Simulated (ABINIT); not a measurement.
# Band structures of LiF and KF

LiF and KF in one structure type (Fm3̄m), both computed with LDA in ABINIT. They differ in one element alone, Li and K, which stand in one column of the periodic table. Each panel has its zero at its own valence-band top.

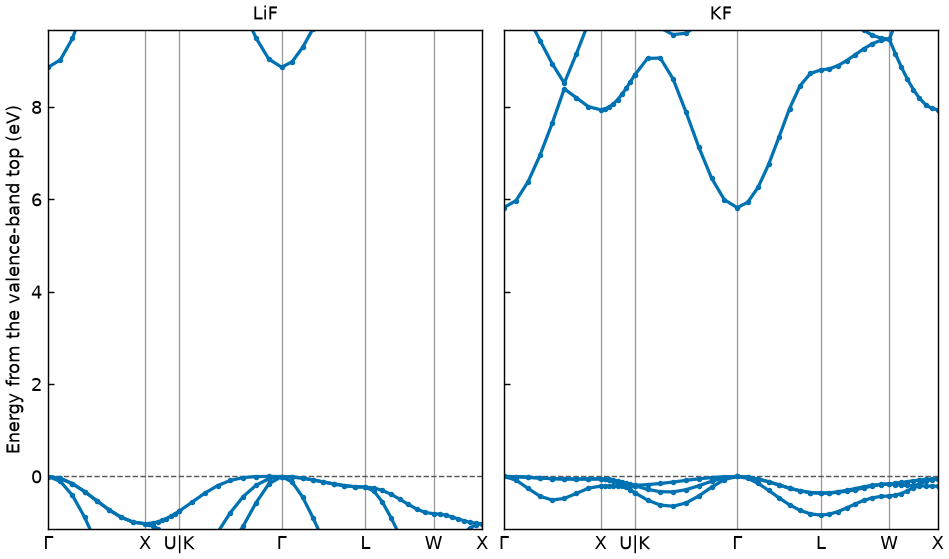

| compound | a (Å) | gap on the path (eV) | kind | valence top | conduction bottom |
| --- | --- | --- | --- | --- | --- |
| LiF | 4.03 | 8.86 | nearly direct | between Γ and K (about 13 % of the way from Γ) | Γ |
| KF | 5.34 | 5.82 | direct | Γ | Γ |

From LiF to KF the gap falls, from 8.86 to 5.82 eV. LiF is nearly direct and KF is direct.

Measured cost of this study's runs, whether or not they are used above (ABINIT, LDA, 2 atoms, cutoff 36 Ha), on shared hosts:

| run | formula | k-mesh | hardware | wall time |
| --- | --- | --- | --- | --- |
| SCF | LiF | 8×8×8 | 4 MPI ranks of Arm Neoverse V2 | 3.4 s |
| bands | LiF | – | 4 MPI ranks of Arm Neoverse V2 | 2.9 s |
| SCF | KF | 6×6×6 | 4 MPI ranks of Arm Neoverse V1 | 7.1 s |
| bands | KF | – | 4 MPI ranks of Arm Neoverse V1 | 11 s |

Each time is that of one step. Some steps read the files of earlier runs, which need not all be listed here.
